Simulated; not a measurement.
**N-butyl-N-methylpyrrolidinium cyclic bis(sulfonyl)imide (C12H20F6N2O4S2): single points with varied inputs**

How do the results and run time of N-butyl-N-methylpyrrolidinium cyclic bis(sulfonyl)imide (C12H20F6N2O4S2) respond when the settings are drawn wide?

Computed with an electronic-structure code, Gaussian basis. Level: the settings change from run to run.

## 1. The relaxed structure

The geometry comes from an earlier relaxation with PBE-D4/def2-SVP; it is a stationary point, not always the lowest conformer.

SMILES `CCCC[N+]1(C)CCCC1.O=S1(=O)[N-]S(=O)(=O)C(F)(F)C(F)(F)C1(F)F`, 46 atoms, charge 0, spin multiplicity 1.

Atoms are counted from 1 here; the program's logs count them from 0.

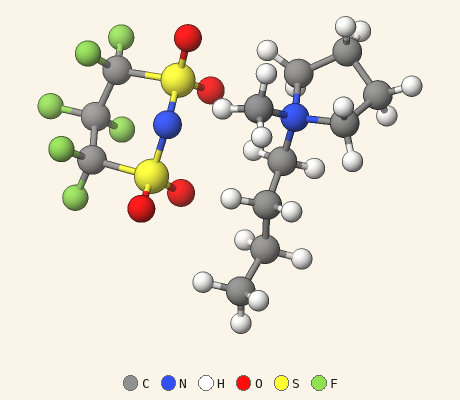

The geometry (carbon grey, nitrogen blue, hydrogen white, oxygen red, sulfur yellow, fluorine green).

## 2. wB97M-V/def2-mTZVP

This run has density fitting with def2-universal-jkfit, a grid of angular degree 47, the search for lower states set to full.

Contents of in.yaml:

```yaml
crystal:
  periodic: [false, false, false]
  atoms:
    - {symbol: C, position_ang: [4.076479, 0.541238, -1.057456]}
    - {symbol: C, position_ang: [2.727145, -0.014066, -1.511956]}
    - {symbol: C, position_ang: [1.563883, 0.925129, -1.154991]}
    - {symbol: C, position_ang: [0.225164, 0.234103, -1.363945]}
    - {symbol: N, position_ang: [-0.998867, 1.149609, -1.303740]}
    - {symbol: C, position_ang: [-0.925159, 2.089341, -0.133903]}
    - {symbol: C, position_ang: [-2.274793, 0.280130, -1.217308]}
    - {symbol: C, position_ang: [-3.178470, 0.762978, -2.345620]}
    - {symbol: C, position_ang: [-2.178179, 1.185363, -3.427611]}
    - {symbol: C, position_ang: [-1.134613, 1.934602, -2.609988]}
    - {symbol: H, position_ang: [4.278050, 1.545668, -1.486868]}
    - {symbol: H, position_ang: [4.907380, -0.126345, -1.360798]}
    - {symbol: H, position_ang: [4.096406, 0.627417, 0.047920]}
    - {symbol: H, position_ang: [2.725666, -0.201997, -2.609242]}
    - {symbol: H, position_ang: [2.552792, -0.990578, -1.014741]}
    - {symbol: H, position_ang: [1.642307, 1.857253, -1.760058]}
    - {symbol: H, position_ang: [1.663621, 1.217829, -0.089207]}
    - {symbol: H, position_ang: [0.074097, -0.544864, -0.592876]}
    - {symbol: H, position_ang: [0.168882, -0.260422, -2.355615]}
    - {symbol: H, position_ang: [-0.708675, 1.508029, 0.784921]}
    - {symbol: H, position_ang: [-1.897520, 2.607120, -0.047621]}
    - {symbol: H, position_ang: [-0.121631, 2.824328, -0.315763]}
    - {symbol: H, position_ang: [-1.958581, -0.770417, -1.350091]}
    - {symbol: H, position_ang: [-2.685942, 0.358174, -0.193249]}
    - {symbol: H, position_ang: [-3.790852, 1.632135, -2.025393]}
    - {symbol: H, position_ang: [-3.876653, -0.031990, -2.670272]}
    - {symbol: H, position_ang: [-1.732342, 0.296636, -3.921743]}
    - {symbol: H, position_ang: [-2.612686, 1.824970, -4.219874]}
    - {symbol: H, position_ang: [-1.497437, 2.946818, -2.347117]}
    - {symbol: H, position_ang: [-0.136499, 2.031788, -3.074428]}
    - {symbol: O, position_ang: [-2.505334, -0.130564, 2.013025]}
    - {symbol: S, position_ang: [-1.346526, -1.051002, 1.888527]}
    - {symbol: O, position_ang: [-1.359747, -2.059993, 0.797167]}
    - {symbol: N, position_ang: [-0.000530, -0.124784, 1.993611]}
    - {symbol: S, position_ang: [1.467337, -0.873574, 1.993773]}
    - {symbol: O, position_ang: [2.490942, 0.175666, 2.181895]}
    - {symbol: O, position_ang: [1.651332, -1.904639, 0.942039]}
    - {symbol: C, position_ang: [1.367525, -1.849411, 3.619082]}
    - {symbol: F, position_ang: [2.465558, -2.625906, 3.726568]}
    - {symbol: F, position_ang: [1.341286, -0.968755, 4.640833]}
    - {symbol: C, position_ang: [0.104941, -2.762956, 3.697946]}
    - {symbol: F, position_ang: [0.211671, -3.736473, 2.767472]}
    - {symbol: F, position_ang: [0.091429, -3.340270, 4.932754]}
    - {symbol: C, position_ang: [-1.264183, -2.039943, 3.505715]}
    - {symbol: F, position_ang: [-2.245411, -2.965691, 3.501760]}
    - {symbol: F, position_ang: [-1.463237, -1.181684, 4.526447]}
basis:
  gaussian: {orbitals: def2-mTZVP, fitting: {mean_field: def2-universal-jkfit}, final_grid: {core_spheres: 20, valence_spheres: 16, degree: 47}}
hamiltonian: {xc: {name: wB97M-V}}
scf: {lower_state_search: full}
output: {forces: true}
```

On the command line:

```console
dft run in.yaml --threads 2 --pin off --events-out ev --progress --plain --max-ram 22528MiB --backend cuda --devices 0, --max-vram 18GiB
```

What it wrote, shortened:

```text
Functional definition: wB97M-V
  name "wB97M-V"
  cite "Mardirossian & Head-Gordon, J. Chem. Phys. 144, 214110 (2016) doi:10.1063/1.4952647"
  cite "Becke, J. Chem. Phys. 107, 8554 (1997) doi:10.1063/1.475007"
  cite "Vydrov & Van Voorhis, J. Chem. Phys. 133, 244103 (2010) doi:10.1063/1.3521275"
  # Of w^i u^j: cxij and so on, Table III.
[...]
  gx(w, u) = 1 - cx + cx01*u + cx10*w
  gss(w, u) = css00 + css04*u^4 + css10*w + css20*w^2 + css43*w^4*u^3
  gos(w, u) = cos00 + cos10*w + (cos20 + cos21*u)*w^2 + (cos60 + cos61*u)*w^6
[...]
      + integral(e_c_pw_mod_opposite_spin*gos(b97_w_opposite, b97_u_opposite)) + vv10(b, c)
2440 factors; integrals over basis functions are off by at most 1.6e0 eV
2440 factors; integrals over basis functions are off by at most 2.5e-6 eV
[...]
mean field -61906.99388073 eV, -2275.0400630493 hartree, gradient 3.7e-5 eV, S^2 0.000000; 0 other end points of the search recorded, 0 dependent functions left out
[...]
reference -61906.99396382 eV, -2275.0400661028 hartree; 112, 112 occupied and 468, 468 virtual orbitals, 2440 factors
Total energy: -61906.99396382 eV, -2275.0400661028 hartree
Atom 0 at     4.076479     0.541238    -1.057456 Å, force     0.307420     0.161996     0.162358 eV/Å
Atom 1 at     2.727145    -0.014066    -1.511956 Å, force    -0.181334    -0.472834    -0.213654 eV/Å
Atom 2 at     1.563883     0.925129    -1.154991 Å, force     0.112665     0.512869     0.206179 eV/Å
[...]
Atom 30 at    -2.505334    -0.130564     2.013025 Å, force     0.773205    -0.598397    -0.090614 eV/Å
Atom 31 at    -1.346526    -1.051002     1.888527 Å, force    -0.180034    -0.216579    -0.087256 eV/Å
Atom 32 at    -1.359747    -2.059993     0.797167 Å, force     0.003895     0.751256     0.728957 eV/Å
Atom 33 at    -0.000530    -0.124784     1.993611 Å, force     0.072595    -0.451860    -0.044563 eV/Å
Atom 34 at     1.467337    -0.873574     1.993773 Å, force     0.158071    -0.195223    -0.093684 eV/Å
Atom 35 at     2.490942     0.175666     2.181895 Å, force    -0.686904    -0.692048    -0.139625 eV/Å
Atom 36 at     1.651332    -1.904639     0.942039 Å, force    -0.148059     0.775855     0.716807 eV/Å
Atom 37 at     1.367525    -1.849411     3.619082 Å, force     0.084433     0.128772    -0.079724 eV/Å
Atom 38 at     2.465558    -2.625906     3.726568 Å, force    -0.294677     0.210239    -0.002085 eV/Å
Atom 39 at     1.341286    -0.968755     4.640833 Å, force     0.039336    -0.250861    -0.247024 eV/Å
Atom 40 at     0.104941    -2.762956     3.697946 Å, force     0.000053    -0.159035     0.063862 eV/Å
Atom 41 at     0.211671    -3.736473     2.767472 Å, force    -0.028088     0.239191     0.294322 eV/Å
Atom 42 at     0.091429    -3.340270     4.932754 Å, force     0.007361     0.165422    -0.394883 eV/Å
Atom 43 at    -1.264183    -2.039943     3.505715 Å, force    -0.076888     0.101698    -0.087199 eV/Å
Atom 44 at    -2.245411    -2.965691     3.501760 Å, force     0.261449     0.257081     0.026121 eV/Å
Atom 45 at    -1.463237    -1.181684     4.526447 Å, force     0.022300    -0.253322    -0.252485 eV/Å
Dipole moment:    -0.799127     1.411065    -2.293454 e Å
```

Run time: 12 s. Hardware: 1 × H100 (card shared with other runs) with 2 threads of AMD EPYC 7R13, shared host; peak host memory 1.6 GiB.

Largest force 1.067 eV/Å, dipole 13.49 D.

## 3. HSE06/def2-SVP

Options: multiplicity 3, coordinates scaled by 1.12, density fitting with def2-universal-jkfit, D4 dispersion.

Contents of in.yaml:

```yaml
crystal:
  periodic: [false, false, false]
  atoms:
    - {symbol: C, position_ang: [4.565657, 0.606186, -1.184351]}
    - {symbol: C, position_ang: [3.054402, -0.015754, -1.693391]}
    - {symbol: C, position_ang: [1.751549, 1.036145, -1.293590]}
    - {symbol: C, position_ang: [0.252183, 0.262195, -1.527618]}
    - {symbol: N, position_ang: [-1.118730, 1.287562, -1.460188]}
    - {symbol: C, position_ang: [-1.036178, 2.340062, -0.149971]}
    - {symbol: C, position_ang: [-2.547768, 0.313746, -1.363385]}
    - {symbol: C, position_ang: [-3.559886, 0.854535, -2.627094]}
    - {symbol: C, position_ang: [-2.439561, 1.327607, -3.838924]}
    - {symbol: C, position_ang: [-1.270767, 2.166754, -2.923186]}
    - {symbol: H, position_ang: [4.791416, 1.731148, -1.665292]}
    - {symbol: H, position_ang: [5.496266, -0.141507, -1.524094]}
    - {symbol: H, position_ang: [4.587975, 0.702707, 0.053670]}
    - {symbol: H, position_ang: [3.052746, -0.226236, -2.922351]}
    - {symbol: H, position_ang: [2.859127, -1.109448, -1.136510]}
    - {symbol: H, position_ang: [1.839384, 2.080123, -1.971265]}
    - {symbol: H, position_ang: [1.863256, 1.363969, -0.099912]}
    - {symbol: H, position_ang: [0.082989, -0.610247, -0.664021]}
    - {symbol: H, position_ang: [0.189148, -0.291673, -2.638288]}
    - {symbol: H, position_ang: [-0.793716, 1.688992, 0.879111]}
    - {symbol: H, position_ang: [-2.125223, 2.919975, -0.053336]}
    - {symbol: H, position_ang: [-0.136226, 3.163248, -0.353655]}
    - {symbol: H, position_ang: [-2.193611, -0.862867, -1.512102]}
    - {symbol: H, position_ang: [-3.008255, 0.401155, -0.216439]}
    - {symbol: H, position_ang: [-4.245754, 1.827991, -2.268440]}
    - {symbol: H, position_ang: [-4.341851, -0.035828, -2.990705]}
    - {symbol: H, position_ang: [-1.940223, 0.332232, -4.392352]}
    - {symbol: H, position_ang: [-2.926208, 2.043966, -4.726259]}
    - {symbol: H, position_ang: [-1.677130, 3.300436, -2.628771]}
    - {symbol: H, position_ang: [-0.152879, 2.275602, -3.443359]}
    - {symbol: O, position_ang: [-2.805974, -0.146232, 2.254588]}
    - {symbol: S, position_ang: [-1.508109, -1.177123, 2.115150]}
    - {symbol: O, position_ang: [-1.522916, -2.307192, 0.892827]}
    - {symbol: N, position_ang: [-0.000593, -0.139758, 2.232844]}
    - {symbol: S, position_ang: [1.643417, -0.978403, 2.233026]}
    - {symbol: O, position_ang: [2.789855, 0.196745, 2.443723]}
    - {symbol: O, position_ang: [1.849492, -2.133196, 1.055083]}
    - {symbol: C, position_ang: [1.531627, -2.071340, 4.053372]}
    - {symbol: F, position_ang: [2.761425, -2.941015, 4.173756]}
    - {symbol: F, position_ang: [1.502240, -1.085005, 5.197734]}
    - {symbol: C, position_ang: [0.117534, -3.094510, 4.141699]}
    - {symbol: F, position_ang: [0.237071, -4.184850, 3.099568]}
    - {symbol: F, position_ang: [0.102401, -3.741103, 5.524685]}
    - {symbol: C, position_ang: [-1.415884, -2.284736, 3.926401]}
    - {symbol: F, position_ang: [-2.514861, -3.321574, 3.921971]}
    - {symbol: F, position_ang: [-1.638826, -1.323486, 5.069621]}
basis:
  gaussian: {orbitals: def2-SVP, fitting: {mean_field: def2-universal-jkfit}}
magnetization: {spin_polarized: true, initial_magnetization: 2}
hamiltonian: {xc: {name: HSE06}, dispersion: d4}
scf: {omitted_lower_state_checks: [starts]}
output: {forces: true}
```

Launched as before.

What it wrote:

```text
Functional definition: HSE06
  name "HSE06"
  cite "Heyd, Scuseria & Ernzerhof, J. Chem. Phys. 118, 8207 (2003) doi:10.1063/1.1564060"
  cite "Krukau, Vydrov, Izmaylov & Scuseria, J. Chem. Phys. 125, 224106 (2006) doi:10.1063/1.2404663"
  cite "Heyd & Scuseria, J. Chem. Phys. 120, 7274 (2004) doi:10.1063/1.1668634"
  cite "Ernzerhof & Perdew, J. Chem. Phys. 109, 3313 (1998) doi:10.1063/1.476928"
  cite "Perdew, Burke & Ernzerhof, Phys. Rev. Lett. 77, 3865 (1996) doi:10.1103/PhysRevLett.77.3865"
  parent pbe
  parameter a = 0.25
  parameter omega = 0.11/bohr
  # The whole range is PBE's own exchange, as in plane waves. The composition of these papers is wPBEh.
  exchange = pbe_x - a*pbe_x_sr(omega) + a*exact_x_sr(omega)
  correlation = pbe_c
these checks for a lower state are left out or cut short: starts
2440 factors; integrals over basis functions are off by at most 3.4e-1 eV
2440 factors; integrals over basis functions are off by at most 1.8e-7 eV
mean field evaluation 1: about -61755.2989 eV, gradient 9.7e1 eV
mean field evaluation 2: about -60998.0677 eV, gradient 3.7e2 eV
mean field evaluation 4: about -61776.2681 eV, gradient 6.0e1 eV
mean field evaluation 8: about -61793.9039 eV, gradient 3.8e0 eV
mean field evaluation 16: about -61793.9963 eV, gradient 1.5e-1 eV
mean field evaluation 32: about -61793.9971 eV, gradient 5.9e-4 eV
mean field -61793.99708788 eV, -2270.8875075040 hartree, gradient 2.1e-5 eV, S^2 2.020233; 0 other end points of the search recorded, 0 dependent functions left out
the calculation of the forces begins
reference -61793.99714902 eV, -2270.8875097508 hartree; 113, 111 occupied and 359, 361 virtual orbitals, 2440 factors
Total energy: -61795.29501410 eV, -2270.9352054127 hartree
Atom 0 at     4.565657     0.606186    -1.184351 Å, force    -0.034165     0.164942     0.215935 eV/Å
Atom 1 at     3.054402    -0.015754    -1.693391 Å, force    -0.127618    -0.388987     0.003156 eV/Å
Atom 2 at     1.751549     1.036145    -1.293590 Å, force     0.122513     0.320079     0.257054 eV/Å
Atom 3 at     0.252183     0.262195    -1.527618 Å, force     0.194187    -0.629727    -0.046796 eV/Å
Atom 4 at    -1.118730     1.287562    -1.460188 Å, force    -0.154586     0.214143    -0.230133 eV/Å
Atom 5 at    -1.036178     2.340062    -0.149971 Å, force     0.030707    -0.029099    -0.023279 eV/Å
Atom 6 at    -2.547768     0.313746    -1.363385 Å, force    -0.023887    -0.264029    -0.066995 eV/Å
Atom 7 at    -3.559886     0.854535    -2.627094 Å, force     0.637951     0.240961     0.139015 eV/Å
Atom 8 at    -2.439561     1.327607    -3.838924 Å, force     0.233433    -0.147690     0.720328 eV/Å
Atom 9 at    -1.270767     2.166754    -2.923186 Å, force    -0.274937     0.037741     0.147035 eV/Å
Atom 10 at     4.791416     1.731148    -1.665292 Å, force    -0.695440    -2.977897     1.204893 eV/Å
Atom 11 at     5.496266    -0.141507    -1.524094 Å, force    -2.599120     1.890511     0.826362 eV/Å
Atom 12 at     4.587975     0.702707     0.053670 Å, force    -0.191055    -0.312987    -3.274237 eV/Å
Atom 13 at     3.052746    -0.226236    -2.922351 Å, force     0.015123     0.681259     3.220776 eV/Å
Atom 14 at     2.859127    -1.109448    -1.136510 Å, force     0.492150     2.955898    -1.307452 eV/Å
Atom 15 at     1.839384     2.080123    -1.971265 Å, force    -0.307566    -2.788898     1.682375 eV/Å
Atom 16 at     1.863256     1.363969    -0.099912 Å, force    -0.323457    -0.988977    -3.092247 eV/Å
Atom 17 at     0.082989    -0.610247    -0.664021 Å, force     0.312830     2.362871    -2.148719 eV/Å
Atom 18 at     0.189148    -0.291673    -2.638288 Å, force     0.068797     1.625847     2.878084 eV/Å
Atom 19 at    -0.793716     1.688992     0.879111 Å, force    -0.703291     1.518558    -2.814495 eV/Å
Atom 20 at    -2.125223     2.919975    -0.053336 Å, force     2.846104    -1.679960    -0.400726 eV/Å
Atom 21 at    -0.136226     3.163248    -0.353655 Å, force    -2.357166    -2.312841     0.353586 eV/Å
Atom 22 at    -2.193611    -0.862867    -1.512102 Å, force    -0.759330     3.193688     0.308368 eV/Å
Atom 23 at    -3.008255     0.401155    -0.216439 Å, force     1.330125    -0.046517    -2.911585 eV/Å
Atom 24 at    -4.245754     1.827991    -2.268440 Å, force     1.938303    -2.552614    -0.908289 eV/Å
Atom 25 at    -4.341851    -0.035828    -2.990705 Å, force     2.243838     2.284230     0.966838 eV/Å
Atom 26 at    -1.940223     0.332232    -4.392352 Å, force    -1.284416     2.629179     1.587704 eV/Å
Atom 27 at    -2.926208     2.043966    -4.726259 Å, force     1.283422    -1.795956     2.508499 eV/Å
Atom 28 at    -1.677130     3.300436    -2.628771 Å, force     1.019149    -3.093509    -0.620359 eV/Å
Atom 29 at    -0.152879     2.275602    -3.443359 Å, force    -2.951805    -0.505092     1.479493 eV/Å
Atom 30 at    -2.805974    -0.146232     2.254588 Å, force     4.125896    -3.557424    -0.788250 eV/Å
Atom 31 at    -1.508109    -1.177123     2.115150 Å, force    -6.064880    -0.563004    -2.452706 eV/Å
Atom 32 at    -1.522916    -2.307192     0.892827 Å, force     0.398913     4.281624     4.299136 eV/Å
Atom 33 at    -0.000593    -0.139758     2.232844 Å, force     0.162504    -0.982293    -0.651647 eV/Å
Atom 34 at     1.643417    -0.978403     2.233026 Å, force     6.207565     0.190871    -1.939861 eV/Å
Atom 35 at     2.789855     0.196745     2.443723 Å, force    -3.757788    -4.266541    -0.929353 eV/Å
Atom 36 at     1.849492    -2.133196     1.055083 Å, force    -1.108545     4.333829     4.244023 eV/Å
Atom 37 at     1.531627    -2.071340     4.053372 Å, force     0.883388    -1.308215     2.854808 eV/Å
Atom 38 at     2.761425    -2.941015     4.173756 Å, force    -4.422488     3.150747    -0.270788 eV/Å
Atom 39 at     1.502240    -1.085005     5.197734 Å, force     0.086876    -3.591414    -4.066724 eV/Å
Atom 40 at     0.117534    -3.094510     4.141699 Å, force     0.068293    -2.006249     0.896190 eV/Å
Atom 41 at     0.237071    -4.184850     3.099568 Å, force    -0.440750     4.081808     3.827231 eV/Å
Atom 42 at     0.102401    -3.741103     5.524685 Å, force     0.074800     1.909904    -4.629170 eV/Å
Atom 43 at    -1.415884    -2.284736     3.926401 Å, force    -0.929516    -1.506696     2.838902 eV/Å
Atom 44 at    -2.514861    -3.321574     3.921971 Å, force     3.918028     3.733769     0.179508 eV/Å
Atom 45 at    -1.638826    -1.323486     5.069621 Å, force     0.816911    -3.505846    -4.065489 eV/Å
Dipole moment:    -0.883073     1.980298    -2.978466 e Å
Checks for a lower state left out: starts
```

Run time: 14 s. Hardware: 1 × H100 (card shared with other runs) with 2 threads of AMD EPYC 7R13, shared host; peak host memory 1.9 GiB.

Largest force 6.566 eV/Å, dipole 17.70 D, ⟨S²⟩ 2.020.

(Part 1 of 2 ends here.)
